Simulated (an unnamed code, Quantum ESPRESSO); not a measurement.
# NaCl (Fm-3m): what a setting does to the phonons, part 2 of 6

Wanted: convergence of the phonon frequencies of NaCl (Fm-3m).

Quantum ESPRESSO 7.5; DFT PBEsol, scalar-relativistic, plane waves, GBRV ultrasoft pseudopotentials.

So far. Step 2 (A probe with smearing): A gap of 5.0 eV opens on this mesh, so the crystal is taken as an insulator; the start stands at -0.16 GPa. Step 4 (Ground state): The cell stands at -0.025 GPa, close enough for phonons.

The database entry behind the starting cell differs from later determinations by our own check (an axis about 0.4 % short against later determinations), so it need not match the best structure at ambient conditions.

## Step 5: Zone-centre response

At q = 0 one unit cell holds all displacements; symmetry groups them into irreducible representations that are solved one by one. The response to a field gives ε∞ and the Born charges, which polar modes need.

The input, ph.in:

```
phonons
&inputph
   prefix = 'x'
   outdir = './tmp'
   fildyn = 'g.dyn'
   tr2_ph = 1.0d-18
   epsil = .true.
/
0.000000000000 0.000000000000 0.000000000000
```

Command:

```bash
> OMP_NUM_THREADS=1 mpirun -n 2 ph.x -nk 2 -in ph.in > ph.out
```

The program printed:

```text
[banners, grids, parts of the stress and lines that vanish by symmetry left out]
[banner, memory and clock lines left out]
Program PHONON v.7.5

     ./tmp/x.save/

     IMPORTANT: XC functional enforced from input :
     Exchange-correlation= PBESOL
                           (   1   4  10   8   0   0   0)
     Any further DFT definition will be discarded
     Please, verify this is what you really want

     G-vector sticks info

     negative rho (up, down):  1.475E-02 0.000E+00
     Reading collected, re-writing distributed wavefunctions in ./tmp/

     Number and degeneracy of irreps per q-point
       N         xq(1)         xq(2)         xq(3)   N irreps
       1   0.000000000   0.000000000   0.000000000       2
        3   3

     Calculation of q =    0.0000000   0.0000000   0.0000000

     phonons

     bravais-lattice index     =            0
     lattice parameter (alat)  =       7.4963  a.u.
     unit-cell volume          =     297.8702 (a.u.)^3
     number of atoms/cell      =            2
     number of atomic types    =            2
     kinetic-energy cut-off    =      45.0000  Ry
     charge density cut-off    =     270.0000  Ry
     convergence threshold     =      1.0E-18
     beta                      =       0.7000
     number of iterations used =            4
     Exchange-correlation= PBESOL
                           (   1   4  10   8   0   0   0)

     celldm(1)=    7.49631  celldm(2)=    0.00000  celldm(3)=    0.00000
     celldm(4)=    0.00000  celldm(5)=    0.00000  celldm(6)=    0.00000

     crystal axes: (cart. coord. in units of alat)
               a(1) = ( -0.7071  0.0000  0.7071 )
               a(2) = (  0.0000  0.7071  0.7071 )
               a(3) = ( -0.7071  0.7071  0.0000 )

     reciprocal axes: (cart. coord. in units 2 pi/alat)
               b(1) = ( -0.7071 -0.7071  0.7071 )
               b(2) = (  0.7071  0.7071  0.7071 )
               b(3) = ( -0.7071  0.7071 -0.7071 )

     Atoms inside the unit cell:

     Cartesian axes

     site n.  atom      mass           positions (alat units)
        1  Na     22.9898   tau(    1) = (    0.00000    0.00000    0.00000  )
        2  Cl     35.4500   tau(    2) = (   -0.70711    0.70711    0.70711  )

     Computing dynamical matrix for
                    q = (   0.0000000   0.0000000   0.0000000 )

     49 Sym.Ops. (with q -> -q+G )

     G cutoff =  384.3251  (  22227 G-vectors)     FFT grid: ( 40, 40, 40)
     G cutoff =  256.2167  (  12051 G-vectors)  smooth grid: ( 36, 36, 36)
     number of k points=    29
                       cart. coord. in units 2pi/alat
        k(    1) = (   0.0000000   0.0000000   0.0000000), wk =   0.0039062
        k(    2) = (  -0.0883883   0.0883883  -0.0883883), wk =   0.0312500
        k(    3) = (  -0.1767767   0.1767767  -0.1767767), wk =   0.0312500
        [... further k-points left out ...]

     PseudoPot. # 1 for Na read from file:
     ./pseudo/Na.upf
     Pseudo is Ultrasoft, Zval =  9.0
     Using radial grid of  819 points,  5 beta functions with:
                l(1) =   0
                l(2) =   0
                l(3) =   1
                l(4) =   1
                l(5) =   2
     Q(r) pseudized with  8 coefficients,  rinner =    1.250   1.250   1.250
                                                       1.250   1.250

     PseudoPot. # 2 for Cl read from file:
     ./pseudo/Cl.upf
     Pseudo is Ultrasoft + core correction, Zval =  7.0
     Using radial grid of  909 points,  6 beta functions with:
                l(1) =   0
                l(2) =   0
                l(3) =   1
                l(4) =   1
                l(5) =   2
                l(6) =   2
     Q(r) pseudized with  8 coefficients,  rinner =    1.300   1.300   1.300
                                                       1.300   1.300

     Mode symmetry, O_h (m-3m)  point group:

     Electric field:
     Dielectric constant
     Born effective charges as d Force / d E

     Atomic displacements:
     There are    2 irreducible representations

     Representation     1      3 modes -  To be done

     Representation     2      3 modes -  To be done

     Alpha used in Ewald sum =   2.7000

     negative rho (up, down):  1.475E-02 0.000E+00

     Electric Fields Calculation

      iter #   1   av.it.:   6.0
      thresh= 1.000E-02 alpha_mix =  0.700 |ddv_scf|^2 =  1.506E-07

      iter #   2   av.it.:  12.5
      thresh= 3.880E-05 alpha_mix =  0.700 |ddv_scf|^2 =  1.972E-08

      iter #   3   av.it.:  11.3
      thresh= 1.404E-05 alpha_mix =  0.700 |ddv_scf|^2 =  8.446E-10

      iter #   4   av.it.:  11.9
      thresh= 2.906E-06 alpha_mix =  0.700 |ddv_scf|^2 =  1.605E-12

      iter #   5   av.it.:  12.9
      thresh= 1.267E-07 alpha_mix =  0.700 |ddv_scf|^2 =  3.967E-15

      iter #   6   av.it.:  12.3
      thresh= 6.298E-09 alpha_mix =  0.700 |ddv_scf|^2 =  2.098E-16

      iter #   7   av.it.:  12.7
      thresh= 1.448E-09 alpha_mix =  0.700 |ddv_scf|^2 =  3.744E-19

     End of electric fields calculation

          Dielectric constant in cartesian axis

          (       2.569281168       0.000000000      -0.000000000 )
          (      -0.000000000       2.569281168      -0.000000000 )
          (      -0.000000000      -0.000000000       2.569281168 )

          Effective charges (d Force / dE) in cartesian axis without acoustic sum rule applied (asr)

           atom    1  Na    Mean Z*:        1.09496
      Ex  (        1.09496       -0.00000        0.00000 )
      Ey  (       -0.00000        1.09496       -0.00000 )
      Ez  (        0.00000       -0.00000        1.09496 )
           atom    2  Cl    Mean Z*:       -1.09489
      Ex  (       -1.09489        0.00000       -0.00000 )
      Ey  (        0.00000       -1.09489        0.00000 )
      Ez  (       -0.00000        0.00000       -1.09489 )

          Effective charges Sum: Mean:        0.00007
              0.00007       -0.00000       -0.00000
             -0.00000        0.00007        0.00000
             -0.00000        0.00000        0.00007

          Effective charges (d Force / dE) in cartesian axis with asr applied:
           atom    1  Na    Mean Z*:        1.09493
      E*x (        1.09493       -0.00000        0.00000 )
      E*y (       -0.00000        1.09493       -0.00000 )
      E*z (        0.00000       -0.00000        1.09493 )
           atom    2  Cl    Mean Z*:       -1.09493
      E*x (       -1.09493        0.00000       -0.00000 )
      E*y (        0.00000       -1.09493        0.00000 )
      E*z (       -0.00000        0.00000       -1.09493 )

     Representation #   1 modes #   1   2   3

     Self-consistent Calculation

      iter #   1   av.it.:   6.3
      thresh= 1.000E-02 alpha_mix =  0.700 |ddv_scf|^2 =  3.122E-07

      iter #   2   av.it.:  13.4
      thresh= 5.588E-05 alpha_mix =  0.700 |ddv_scf|^2 =  3.345E-08

      iter #   3   av.it.:  12.2
      thresh= 1.829E-05 alpha_mix =  0.700 |ddv_scf|^2 =  3.398E-10

      iter #   4   av.it.:  13.7
      thresh= 1.843E-06 alpha_mix =  0.700 |ddv_scf|^2 =  2.145E-12

      iter #   5   av.it.:  13.4
      thresh= 1.465E-07 alpha_mix =  0.700 |ddv_scf|^2 =  9.502E-15

      iter #   6   av.it.:  13.1
      thresh= 9.748E-09 alpha_mix =  0.700 |ddv_scf|^2 =  1.404E-16

      iter #   7   av.it.:  12.7
      thresh= 1.185E-09 alpha_mix =  0.700 |ddv_scf|^2 =  3.836E-18

      iter #   8   av.it.:  13.4
      thresh= 1.959E-10 alpha_mix =  0.700 |ddv_scf|^2 =  1.323E-20

     End of self-consistent calculation

     Convergence has been achieved

     Representation #   2 modes #   4   5   6

     Self-consistent Calculation

      iter #   1   av.it.:   6.6
      thresh= 1.000E-02 alpha_mix =  0.700 |ddv_scf|^2 =  1.334E-06

      iter #   2   av.it.:  12.5
      thresh= 1.155E-04 alpha_mix =  0.700 |ddv_scf|^2 =  2.558E-08

      iter #   3   av.it.:  13.8
      thresh= 1.599E-05 alpha_mix =  0.700 |ddv_scf|^2 =  2.184E-09

      iter #   4   av.it.:  12.6
      thresh= 4.674E-06 alpha_mix =  0.700 |ddv_scf|^2 =  5.264E-11

      iter #   5   av.it.:  13.5
      thresh= 7.255E-07 alpha_mix =  0.700 |ddv_scf|^2 =  3.510E-13

      iter #   6   av.it.:  13.9
      thresh= 5.925E-08 alpha_mix =  0.700 |ddv_scf|^2 =  3.472E-16

      iter #   7   av.it.:  13.6
      thresh= 1.863E-09 alpha_mix =  0.700 |ddv_scf|^2 =  2.711E-17

      iter #   8   av.it.:  13.2
      thresh= 5.206E-10 alpha_mix =  0.700 |ddv_scf|^2 =  1.391E-19

     End of self-consistent calculation

     Convergence has been achieved

     Number of q in the star =    1
     List of q in the star:
          1   0.000000000   0.000000000   0.000000000

          Dielectric constant in cartesian axis

          (       2.569281168       0.000000000      -0.000000000 )
          (      -0.000000000       2.569281168      -0.000000000 )
          (      -0.000000000      -0.000000000       2.569281168 )

          Effective charges (d Force / dE) in cartesian axis without acoustic sum rule applied (asr)

           atom    1  Na    Mean Z*:        1.09496
      Ex  (        1.09496       -0.00000        0.00000 )
      Ey  (       -0.00000        1.09496       -0.00000 )
      Ez  (        0.00000       -0.00000        1.09496 )
           atom    2  Cl    Mean Z*:       -1.09489
      Ex  (       -1.09489        0.00000       -0.00000 )
      Ey  (        0.00000       -1.09489        0.00000 )
      Ez  (       -0.00000        0.00000       -1.09489 )

          Effective charges Sum: Mean:        0.00007
              0.00007       -0.00000       -0.00000
             -0.00000        0.00007        0.00000
             -0.00000        0.00000        0.00007

          Effective charges (d Force / dE) in cartesian axis with asr applied:
           atom    1  Na    Mean Z*:        1.09493
      E*x (        1.09493       -0.00000        0.00000 )
      E*y (       -0.00000        1.09493       -0.00000 )
      E*z (        0.00000       -0.00000        1.09493 )
           atom    2  Cl    Mean Z*:       -1.09493
      E*x (       -1.09493        0.00000       -0.00000 )
      E*y (        0.00000       -1.09493        0.00000 )
      E*z (       -0.00000        0.00000       -1.09493 )

     Diagonalizing the dynamical matrix

     q = (    0.000000000   0.000000000   0.000000000 )

 **************************************************************************
     freq (    1) =      -0.582226 [THz] =     -19.420969 [cm-1]
     freq (    2) =      -0.582226 [THz] =     -19.420969 [cm-1]
     freq (    3) =      -0.582226 [THz] =     -19.420969 [cm-1]
     freq (    4) =       4.962901 [THz] =     165.544546 [cm-1]
     freq (    5) =       4.962901 [THz] =     165.544546 [cm-1]
     freq (    6) =       4.962901 [THz] =     165.544546 [cm-1]
 **************************************************************************

     Mode symmetry, O_h (m-3m)  point group:

     freq (   1-   3) =        -19.4  [cm-1]   --> T_1u G_15  G_4- I
     freq (   4-   6) =        165.5  [cm-1]   --> T_1u G_15  G_4- I
```

Numbers from this step:

* miss of the charge sum rule: 7.00e-5 e
* largest acoustic frequency at the zone centre before the sum rule: -19.42 cm⁻¹
* highest optical zone-centre mode (no LO-TO term): 165.5 cm⁻¹
* lowest optical zone-centre mode: 165.5 cm⁻¹
* mean high-frequency dielectric constant: 2.569
* largest Born charge in size (third of the trace): 1.095 e

Born charge (rows field, columns displacement), before the sum rule (e), principal values of the symmetric part by kind of site:

| atom | atoms with these values | low | middle | high | mean |
| --- | --- | --- | --- | --- | --- |
| Na1 | 1 | 1.09 | 1.09 | 1.09 | 1.09 |
| Cl2 | 1 | -1.09 | -1.09 | -1.09 | -1.09 |

In full for Cl2:

```
-1.09  0.00  0.00
 0.00 -1.09  0.00
 0.00  0.00 -1.09
```

High-frequency dielectric tensor:

```
2.57 0.00 0.00
0.00 2.57 0.00
0.00 0.00 2.57
```

The acoustic modes at Γ come out as far as 19.4 cm⁻¹ from zero, where they should vanish, a sizeable error of basis and grid or of the response kernel of this functional; the Born charges miss their sum rule by 7.0e-5 e, which is good.

## Step 6: Modes with the sum rule

A rigid shift of the crystal must cost nothing, but grids and finite bases break this; the acoustic sum rule is imposed before the matrix is diagonalised again. With Born charges the intensities follow, and the static dielectric tensor.

The input, dynmat.in:

```
&input
   fildyn = 'g.dyn'
   asr = 'simple'
   fileig = 'dynmat.eig'
   lperm = .true.
/
```

Command:

```bash
> dynmat.x -in dynmat.in > dynmat.out
```

The program printed:

```text
[banner, memory and clock lines left out]
Program DYNMAT v.7.5

     Reading Dynamical Matrix from file g.dyn
     ...Force constants read
     ...epsilon and Z* read
     A direction for q was not specified:TO-LO splitting will be absent

     Polarizability (A^3 units)
     multiply by 0.656558 for Clausius-Mossotti correction
         5.512155   -0.000000   -0.000000
         0.000000    5.512155   -0.000000
        -0.000000   -0.000000    5.512155

     IR activities are in (D/A)^2/amu units

# mode   [cm-1]    [THz]      IR
    1      0.00    0.0000    0.0000
    2      0.00    0.0000    0.0000
    3      0.00    0.0000    0.0000
    4    166.82    5.0011    1.9833
    5    166.82    5.0011    1.9833
    6    166.82    5.0011    1.9833

Electronic dielectric permittivity tensor (relative, adimensional)
         2.569281   -0.000000   -0.000000
         0.000000    2.569281   -0.000000
        -0.000000   -0.000000    2.569281

 ... with zone-center polar mode contributions
         6.012992   -0.000000   -0.000000
        -0.000000    6.012992    0.000000
        -0.000000    0.000000    6.012992
```

Numbers from this step:

| Item | Value |
| --- | --- |
| highest optical zone-centre mode (no LO-TO term) | 166.8 cm⁻¹ |
| lowest optical zone-centre mode | 166.8 cm⁻¹ |
| mean static dielectric constant | 6.013 |

Unit eigenvectors of the mass-weighted matrix after the sum rule; no LO-TO term. The modes at Γ (shares of kinetic energy by element, %):

| mode | frequency (cm⁻¹) | symmetry | Na % | Cl % |
| --- | --- | --- | --- | --- |
| 1 | 0.0 | acoustic | 39 | 61 |
| 2 | 0.0 | acoustic | 39 | 61 |
| 3 | 0.0 | acoustic | 39 | 61 |
| 4 | 166.8 | T1u | 61 | 39 |
| 5 | 166.8 | T1u | 61 | 39 |
| 6 | 166.8 | T1u | 61 | 39 |

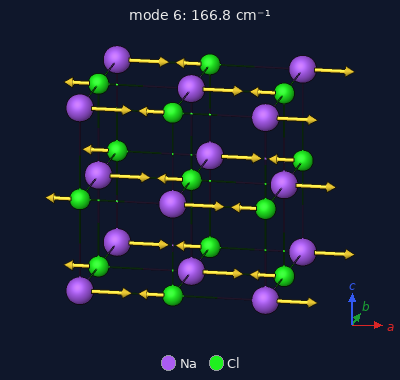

Displacement patterns of mode 6 at Γ; arrows are exaggerated. Some periodic images of atoms are drawn too.

Degenerate modes summed, no LO-TO term. Lines of the infrared spectrum (strongest = 100):

| position (cm⁻¹) | lines merged | label | IR intensity, relative |
| --- | --- | --- | --- |
| 167 | 3 | T1u | 100 |

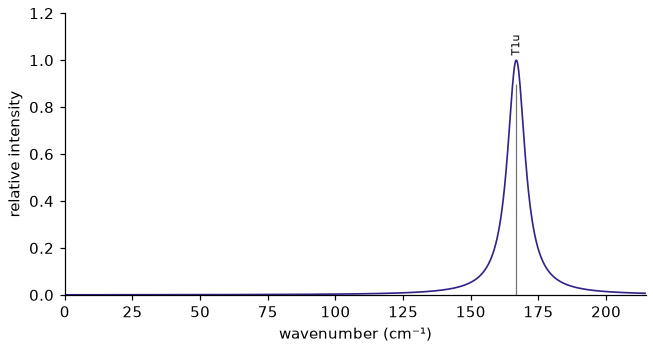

The infrared spectrum, broadened with Lorentzians of width 8 cm⁻¹; bars mark the lines.

Static dielectric tensor (ions relaxed, fixed cell):

```
6.01 0.00 0.00
0.00 6.01 0.00
0.00 0.00 6.01
```

The rule also moves an optical mode by 1.3 cm⁻¹.

## Step 7: The LO-TO splitting (1 0 0)

A longitudinal polar mode sets up a macroscopic field that stiffens it; the term hangs on the direction from which q goes to zero.

The input, dynmat.in:

```
&input
   fildyn = 'g.dyn'
   asr = 'simple'
   fileig = 'dynmat.eig'
   q(1) = 1.0
   q(2) = 0.0
   q(3) = 0.0
/
```

Command:

```bash
> dynmat.x -in dynmat.in > dynmat.out
```

The program printed:

```text
[banner, memory and clock lines left out]
Program DYNMAT v.7.5

     Reading Dynamical Matrix from file g.dyn
     ...Force constants read
     ...epsilon and Z* read

     Polarizability (A^3 units)
     multiply by 0.656558 for Clausius-Mossotti correction
         5.512155   -0.000000   -0.000000
         0.000000    5.512155   -0.000000
        -0.000000   -0.000000    5.512155

     IR activities are in (D/A)^2/amu units

# mode   [cm-1]    [THz]      IR
    1     -0.00   -0.0000    0.0000
    2      0.00    0.0000    0.0000
    3      0.00    0.0000    0.0000
    4    166.82    5.0011    1.9833
    5    166.82    5.0011    1.9833
    6    255.20    7.6508    1.9833
```

Read from the output:

* highest mode moved by the LO-TO term: 255.2 cm⁻¹

Zone-centre frequencies as printed; negative means imaginary. Modes:

| mode | frequency (cm⁻¹) |
| --- | --- |
| 1 | 0 |
| 2 | 0 |
| 3 | 0 |
| 4 | 166.8 |
| 5 | 166.8 |
| 6 | 255.2 |

The field moves one mode, from 167 to 255 cm⁻¹; the others stay.

## Step 8: Self-consistent run for the response, k mesh 2×2×2

The response is a sum over the zone, so the k mesh is scanned at a fixed cell.

The input, scf.in:

```
&control
   calculation = 'scf'
   prefix = 'x'
   outdir = './tmp'
   pseudo_dir = './pseudo'
   tprnfor = .true.
   tstress = .true.
/
&system
   ibrav = 0
   nat = 2
   ntyp = 2
   ecutwfc = 45.0
   ecutrho = 270.0
   occupations = 'fixed'
   nbnd = 10
/
&electrons
   conv_thr = 1.0d-12
   mixing_beta = 0.7
   electron_maxstep = 100
/
ATOMIC_SPECIES
 Na     22.9898  Na.upf
 Cl     35.4500  Cl.upf
CELL_PARAMETERS angstrom
    -2.805004129    0.000000000    2.805004129
     0.000000000    2.805004129    2.805004129
    -2.805004129    2.805004129    0.000000000
ATOMIC_POSITIONS crystal
 Na     0.000000000   0.000000000   0.000000000
 Cl     0.500000000   0.500000000   0.500000000
K_POINTS automatic
 2 2 2 0 0 0
```

Command:

```bash
> OMP_NUM_THREADS=1 mpirun -n 2 pw.x -nk 2 -in scf.in > scf.out
```

The program printed:

```text
[banners, grids, parts of the stress and lines that vanish by symmetry left out]
[banner, memory and clock lines left out]
Program PWSCF v.7.5

[...]
kinetic-energy cutoff     =      45.0000  Ry
     charge density cutoff     =     270.0000  Ry
     scf convergence threshold =      1.0E-12
[...]
Exchange-correlation= SLA  PW   PSX  PSC
                           (   1   4  10   8   0   0   0)
[...]
48 Sym. Ops., with inversion, found
[...]
number of k points=     3
[...]
End of self-consistent calculation
[...]
highest occupied, lowest unoccupied level (ev):     1.2418    6.1510
!    total energy              =    -128.61198208 Ry
[...]
convergence has been achieved in  12 iterations
[...]
atom    1 type  1   force =     0.00000000    0.00000000   -0.00000000
     atom    2 type  2   force =     0.00000000   -0.00000000    0.00000000
     Total force =     0.000000     Total SCF correction =     0.000000
[...]
total   stress  (Ry/bohr**3)                   (kbar)     P=       21.82
[...]
XML data file, charge density, pseudopotentials, collected wavefunctions
```

(Part 2 of 6 ends here.)

[Host names and launcher messages were left out of these logs when they were recorded.]

[Logs are printed without paths, hosts, clocks, repeated set-up lines and the standing remarks that a program may print on its own settings, such as how far it seeks lower states.]

[Hosts, paths, dates, database ids (printed as entryN), source tags and the programs' standing remarks are cut or masked in the printed files.]
